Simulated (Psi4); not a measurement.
# A workflow on CO (carbon monoxide)

Wanted: a geometry optimisation (singlet CO, CAM-B3LYP/def2-SVPD), then the energy (doublet CO+, UCAM-B3LYP/def2-SVPD), then a geometry optimisation (doublet CO+, UCAM-B3LYP/def2-SVPD), then the energy (doublet CO−, UCAM-B3LYP/def2-SVPD), then a structure relaxation (doublet CO−, UCAM-B3LYP/def2-SVPD) of CO. 

Program for the calculation: Psi4 1.11.

**The experiment to reproduce.**

NIST CCCBDB quotes, for the gas: adiabatic ionisation energy 14.01 eV; dipole moment 0.11 D.

The results are compared with them further down.

**1. Starting point**

The species is CO (2 atoms), meant as a singlet with charge 0. SMILES: `[C-]#[O+]`. Geometry: relaxed at PBE0-D4/def2-TZVP. The run starts from this shape.

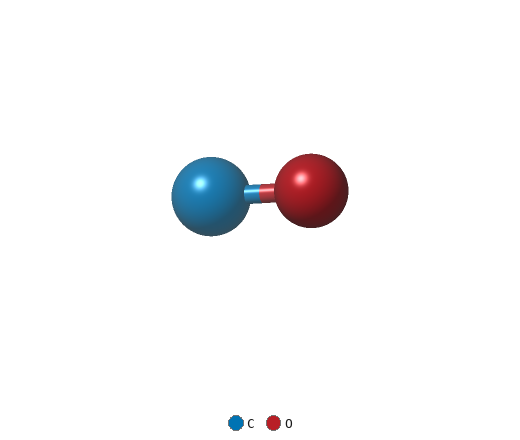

Viewed from a chosen angle; carbon blue, oxygen red.

**2. A geometry optimisation at CAM-B3LYP/def2-SVPD (density fitting) (run 1)**

The input, co.inp:

```
memory 1600 mb

molecule {
  0 1
  C      0.90687957    -0.29309652     0.46714030
  O     -0.90687957     0.29309652    -0.46714030
  units bohr
  symmetry c1
}

set {
  basis def2-SVPD
}

E, wfn = optimize('cam-b3lyp', return_wfn=True)
print_variables()
```

Launch:

```console
$ psi4 -i co.inp -o co.out -n 1
```

co.out:

```text
[...]
  Running in c1 symmetry.
[...]
  Nuclear repulsion =   22.611783245024760
[...]
  Multiplicity = 1
[...]
  Nalpha       = 7
  Nbeta        = 7
[...]
    Number of basis functions: 43
[...]
   @DF-RKS iter   1:  -113.14220885442703   -5.50058e-01   8.44640e-03 ADIIS/DIIS
[...]
   @DF-RKS iter   6:  -113.18886062982347   -5.40012e-13   3.13182e-09 DIIS
[...]
  @DF-RKS Final Energy:  -113.18886062982347
   => Energetics <=
    Nuclear Repulsion Energy =             22.5456823945468336
    One-Electron Energy =                -198.0891756535771719
    Two-Electron Energy =                  72.5416428664506441
    DFT Exchange-Correlation Energy =     -10.1870102372437810
    Empirical Dispersion Energy =           0.0000000000000000
    VV10 Nonlocal Energy =                  0.0000000000000000
    Total Energy =                       -113.1888606298234663
[...]
 Multipole Moments:
 ------------------------------------------------------------------------------------
     Multipole            Electronic (a.u.)      Nuclear  (a.u.)        Total (a.u.)
 ------------------------------------------------------------------------------------
 L = 1.  Multiply by 2.5417464519 to convert [e a0] to [Debye]
 Dipole X            :         -0.0000000            0.0000000           -0.0000000
 Dipole Y            :         -0.0000000            0.0000000           -0.0000000
 Dipole Z            :         -0.0336931           -0.0023205           -0.0360136
 Magnitude           :                                                    0.0360136
[...]
  -Total Gradient:
     Atom            X                  Y                   Z
    ------   -----------------  -----------------  -----------------
       1       -0.000000000000     0.000000000000    -0.000006802953
       2       -0.000000000000    -0.000000000000     0.000017043396
[...]
```

The script printed:

```text
Optimizer: Optimization complete!
```

It took 4.5 s on 1 thread of Intel Xeon 6975P-C (Granite Rapids), shared host; peak memory 0.28 GiB.

Step by step:

```tsv
step	energy from the first frame kept (eV)	largest force (eV/Å)
0	0.0000	0.4360
1	-0.0007	0.0536
2	-0.0007	0.0009
```

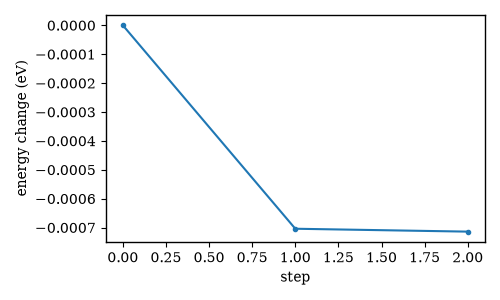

Energy along the run.

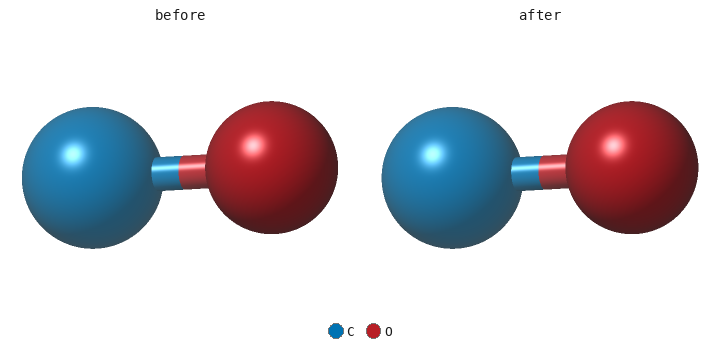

Before and after, at one scale.

After the run. Bond lengths: C1–O2 1.127 Å.

**3. The doublet cation: the energy at UCAM-B3LYP/def2-SVPD (density fitting) (run 2)**

The input, co.in:

```
memory 1600 mb

molecule geom {
  1 2
  C      0.481508    -0.155620     0.248028
  O     -0.481106     0.155490    -0.247821
  symmetry c1
}

set basis def2-SVPD
set reference uks

energy("cam-b3lyp")
```

Launch:

```console
$ psi4 co.in co.out -n 1
```

co.out:

```text
[...]
  Running in c1 symmetry.
[...]
  Nuclear repulsion =   22.545684033432980
[...]
  Multiplicity = 2
[...]
  Nalpha       = 7
  Nbeta        = 6
[...]
    Number of basis functions: 43
[...]
   @DF-UKS iter   1:  -112.55780956577647    2.87773e-02   1.12242e-02 DIIS/ADIIS
[...]
   @DF-UKS iter  10:  -112.66513682557273   -9.32842e-09   2.76663e-07 DIIS
[...]
   @S^2 Observed:                7.691543972E-01
[...]
  @DF-UKS Final Energy:  -112.66513682557273
   => Energetics <=
    Nuclear Repulsion Energy =             22.5456840334329804
    One-Electron Energy =                -192.3856870164717918
    Two-Electron Energy =                  67.1313762864851782
    DFT Exchange-Correlation Energy =      -9.9565101290191116
    Empirical Dispersion Energy =           0.0000000000000000
    VV10 Nonlocal Energy =                  0.0000000000000000
    Total Energy =                       -112.6651368255727306
[...]
 Multipole Moments:
 ------------------------------------------------------------------------------------
     Multipole            Electronic (a.u.)      Nuclear  (a.u.)        Total (a.u.)
 ------------------------------------------------------------------------------------
 L = 1.  Multiply by 2.5417464519 to convert [e a0] to [Debye]
 Dipole X            :          0.0000000            0.0000000            0.0000000
 Dipole Y            :          0.0000000            0.0000000            0.0000000
 Dipole Z            :          1.1295566           -0.0023205            1.1272362
 Magnitude           :                                                    1.1272362
[...]
```

Run time: 2.5 s. Hardware: 1 thread of Intel Xeon 6975P-C (Granite Rapids), shared host; peak memory 0.24 GiB.

**4. The doublet cation: a geometry optimisation at UCAM-B3LYP/def2-SVPD (density fitting) (run 3)**

The input, calc.dat:

```
memory 1.6 GB

molecule {
  1 2
  C      0.481508    -0.155620     0.248028
  O     -0.481106     0.155490    -0.247821
  units angstrom
  symmetry c1
}

set {
  basis def2-SVPD
  reference uks
  geom_maxiter 50
}

E, wfn = optimize("cam-b3lyp", return_wfn=True)
print_variables()
```

Launch:

```console
$ psi4 -n 1 calc.dat calc.out
```

calc.out:

```text
[...]
  Running in c1 symmetry.
[...]
  Nuclear repulsion =   22.545684033432980
[...]
  Multiplicity = 2
[...]
  Nalpha       = 7
  Nbeta        = 6
[...]
    Number of basis functions: 43
[...]
   @DF-UKS iter   1:  -112.55780956577647    2.87773e-02   1.12242e-02 ADIIS/DIIS
[...]
   @DF-UKS iter   6:  -112.66592624806529   -3.70903e-12   3.41181e-09 DIIS
[...]
   @S^2 Observed:                7.674719442E-01
[...]
  @DF-UKS Final Energy:  -112.66592624806529
   => Energetics <=
    Nuclear Repulsion Energy =             22.9057516551843534
    One-Electron Energy =                -193.0599389366285834
    Two-Electron Energy =                  67.4607145886406698
    DFT Exchange-Correlation Energy =      -9.9724535552617297
    Empirical Dispersion Energy =           0.0000000000000000
    VV10 Nonlocal Energy =                  0.0000000000000000
    Total Energy =                       -112.6659262480652899
[...]
  -Total Gradient:
     Atom            X                  Y                   Z
    ------   -----------------  -----------------  -----------------
       1        0.000000000000    -0.000000000000     0.000026243162
       2       -0.000000000000     0.000000000000    -0.000016098974
[...]
```

Standard output:

```text
Optimizer: Optimization complete!
```

Run time: 6.6 s. Hardware: 1 thread of Intel Xeon 6975P-C (Granite Rapids), shared host; peak memory 0.28 GiB.

Steps, from the record of the run:

```tsv
step	energy from the first frame kept (eV)	largest force (eV/Å)
0	0.0000	2.3724
1	-0.0213	0.2433
2	-0.0215	0.0166
3	-0.0215	0.0013
```

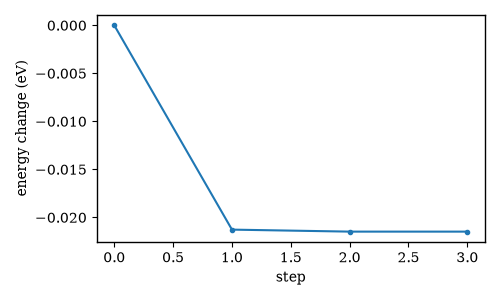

Energy along the run.

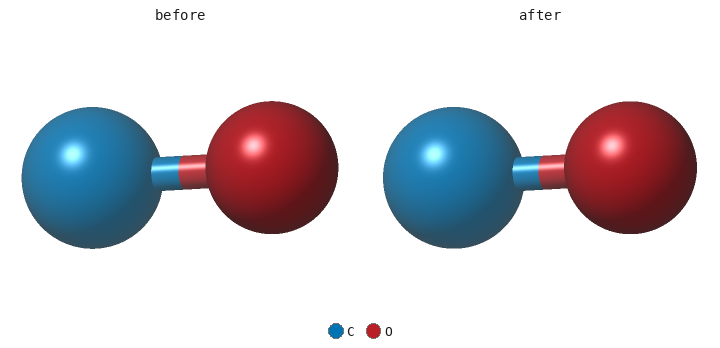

Before and after, at one scale.

After the run. Bond lengths: C1–O2 1.109 Å.

**5. The doublet anion: a single-point energy at UCAM-B3LYP/def2-SVPD (density fitting) (run 4)**

The input, job.in:

```
memory 1.6 GB

molecule {
  -1 2
  C      0.90991825    -0.29407918     0.46870499
  O     -0.90915858     0.29383352    -0.46831382
  units bohr
  symmetry c1
}

set {
  basis     def2-SVPD
  reference uks
}

E = energy("cam-b3lyp")
```

Launch:

```console
$ psi4 job.in job.out -n 1
```

job.out:

```text
[...]
  Running in c1 symmetry.
[...]
  Nuclear repulsion =   22.545683967065727
[...]
  Multiplicity = 2
[...]
  Nalpha       = 8
  Nbeta        = 7
[...]
    Number of basis functions: 43
[...]
   @DF-UKS iter   1:  -112.95528068087042   -3.68693e-01   1.28322e-02 DIIS/ADIIS
[...]
   @DF-UKS iter   9:  -113.11654062895605   -2.24889e-07   8.67247e-07 DIIS
[...]
   @S^2 Observed:                7.535018945E-01
[...]
  @DF-UKS Final Energy:  -113.11654062895605
   => Energetics <=
    Nuclear Repulsion Energy =             22.5456839670657274
    One-Electron Energy =                -202.7451515975010921
    Two-Electron Energy =                  77.4553344106677315
    DFT Exchange-Correlation Energy =     -10.3724074091883978
    Empirical Dispersion Energy =           0.0000000000000000
    VV10 Nonlocal Energy =                  0.0000000000000000
    Total Energy =                       -113.1165406289560451
[...]
 Multipole Moments:
 ------------------------------------------------------------------------------------
     Multipole            Electronic (a.u.)      Nuclear  (a.u.)        Total (a.u.)
 ------------------------------------------------------------------------------------
 L = 1.  Multiply by 2.5417464519 to convert [e a0] to [Debye]
 Dipole X            :         -0.0000000            0.0000000           -0.0000000
 Dipole Y            :         -0.0000000           -0.0000000           -0.0000000
 Dipole Z            :         -0.9549002           -0.0023205           -0.9572206
 Magnitude           :                                                    0.9572206
[...]
```

Run time: 2.1 s. Hardware: 1 thread of Intel Xeon 6975P-C (Granite Rapids), shared host; peak memory 0.25 GiB.

**6. The doublet anion: a structure relaxation at UCAM-B3LYP/def2-SVPD (density fitting) (run 5)**

The input, job.inp:

```
memory 1600 mb

molecule system {
  -1 2
  C      0.90991825    -0.29407918     0.46870499
  O     -0.90915858     0.29383352    -0.46831382
  units au
  symmetry c1
}

set {
  reference uks
  geom_maxiter 50
}

opt("cam-b3lyp/def2-SVPD")
```

Launch:

```console
$ psi4 job.inp job.out -n 1
```

job.out:

```text
[...]
  Running in c1 symmetry.
[...]
  Nuclear repulsion =   22.545683967065727
[...]
  Multiplicity = 2
[...]
  Nalpha       = 8
  Nbeta        = 7
[...]
    Number of basis functions: 43
[...]
   @DF-UKS iter   1:  -112.95528068087042   -3.68693e-01   1.28322e-02 ADIIS/DIIS
[...]
   @DF-UKS iter   8:  -113.13146488289546   -4.97380e-13   4.34791e-09 DIIS
[...]
   @S^2 Observed:                7.546161600E-01
[...]
  @DF-UKS Final Energy:  -113.13146488289546
   => Energetics <=
    Nuclear Repulsion Energy =             20.8075153691779775
    One-Electron Energy =                -199.5555623765964697
    Two-Electron Energy =                  75.9330118669303005
    DFT Exchange-Correlation Energy =     -10.3164297424072551
    Empirical Dispersion Energy =           0.0000000000000000
    VV10 Nonlocal Energy =                  0.0000000000000000
    Total Energy =                       -113.1314648828954574
[...]
  -Total Gradient:
     Atom            X                  Y                   Z
    ------   -----------------  -----------------  -----------------
       1       -0.000000000000     0.000000000000    -0.000193346605
       2       -0.000000000000     0.000000000000     0.000205628955
[...]
    Final optimized geometry and variables:
    Molecular point group: c1
    Full point group: C_inf_v
    Geometry (in Bohr), charge = -1, multiplicity = 2:
    C           -0.000000000000     0.000000000000     1.318025437705
    O            0.000000000000    -0.000000000000    -0.988833365394
    Psi4 run time: 0:00:10.54
[...]
```

The script printed:

```text
Optimizer: Optimization complete!
```

Wall time 12 s (1 thread of Intel Xeon 6975P-C (Granite Rapids), shared host); peak memory 0.28 GiB.

Steps, from the record of the run:

```tsv
step	energy from the first frame kept (eV)	largest force (eV/Å)
0	0.0000	9.5021
1	-0.3679	2.5526
2	-0.4038	0.5970
3	-0.4060	0.1519
4	-0.4061	0.0396
5	-0.4061	0.0106
```

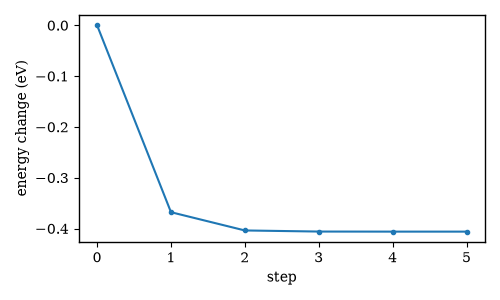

Energy along the run.

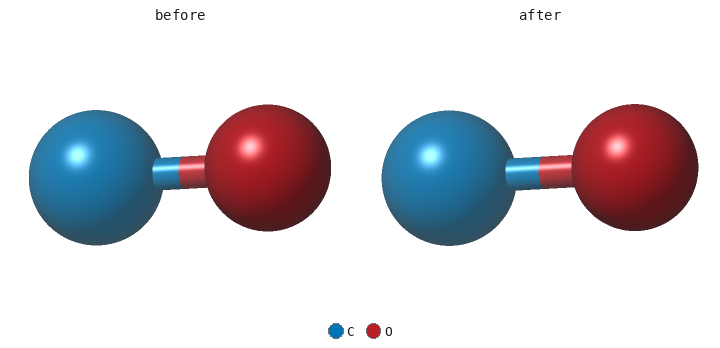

Before and after, at one scale.

After the run. Bond lengths: C1–O2 1.221 Å.

**7. Outcome**

| quantity | value |
| --- | --- |
| run 1, CAM-B3LYP/def2-SVPD: total energy at the end | -113.18886 Eh |
| run 1, CAM-B3LYP/def2-SVPD: dipole moment | 0.09 D |
| run 1, CAM-B3LYP/def2-SVPD: HOMO energy | -12.35 eV |
| run 1, CAM-B3LYP/def2-SVPD: LUMO energy | 0.50 eV |
| run 1, CAM-B3LYP/def2-SVPD: HOMO–LUMO gap | 12.85 eV |
| run 1, CAM-B3LYP/def2-SVPD: bond length | 1.127 Å |
| doublet cation, run 2: total energy | -112.66514 Eh |
| doublet cation, run 2: HOMO energy (highest over α and β) | -25.27 eV |
| doublet cation, run 2: LUMO energy (lowest over α and β) | -16.10 eV |
| doublet cation, run 2: ⟨S²⟩ | 0.769 |
| doublet cation, run 3: total energy at the end | -112.66593 Eh |
| doublet cation, run 3: HOMO energy (highest over α and β) | -25.45 eV |
| doublet cation, run 3: LUMO energy (lowest over α and β) | -16.07 eV |
| doublet cation, run 3: bond length | 1.109 Å |
| doublet cation, run 3: ⟨S²⟩ | 0.767 |
| doublet anion, run 4: total energy | -113.11654 Eh |
| doublet anion, run 4: HOMO energy (highest over α and β) | 3.32 eV |
| doublet anion, run 4: LUMO energy (lowest over α and β) | 7.45 eV |
| doublet anion, run 4: ⟨S²⟩ | 0.754 |
| doublet anion, run 5: total energy at the end | -113.13146 Eh |
| doublet anion, run 5: HOMO energy (highest over α and β) | 2.50 eV |
| doublet anion, run 5: LUMO energy (lowest over α and β) | 7.65 eV |
| doublet anion, run 5: bond length | 1.221 Å |
| doublet anion, run 5: ⟨S²⟩ | 0.755 |
| adiabatic electron affinity (to the doublet anion, no zero-point term) | -1.562 eV |
| adiabatic ionisation energy (to the doublet cation, no zero-point term) | 14.230 eV |

**Reading.** The adiabatic electron affinity (to the doublet anion, no zero-point term) is −1.56 eV (−36 kcal/mol). A negative value puts this state of the anion above the relaxed parent: the electron is not bound at this level, and such a value depends on the basis. The adiabatic ionisation energy (to the doublet cation, no zero-point term) is 14.23 eV (1373 kJ/mol). The measured adiabatic value is 14.01 eV (NIST CCCBDB), which includes the change in zero-point energy. The optimisation (run 1, CAM-B3LYP/def2-SVPD) took 3 steps and changed the energy by -0.001 eV. At CAM-B3LYP/def2-SVPD: The measured dipole moment is 0.11 D (NIST CCCBDB); the computed value is 0.02 D (17 %) too low.
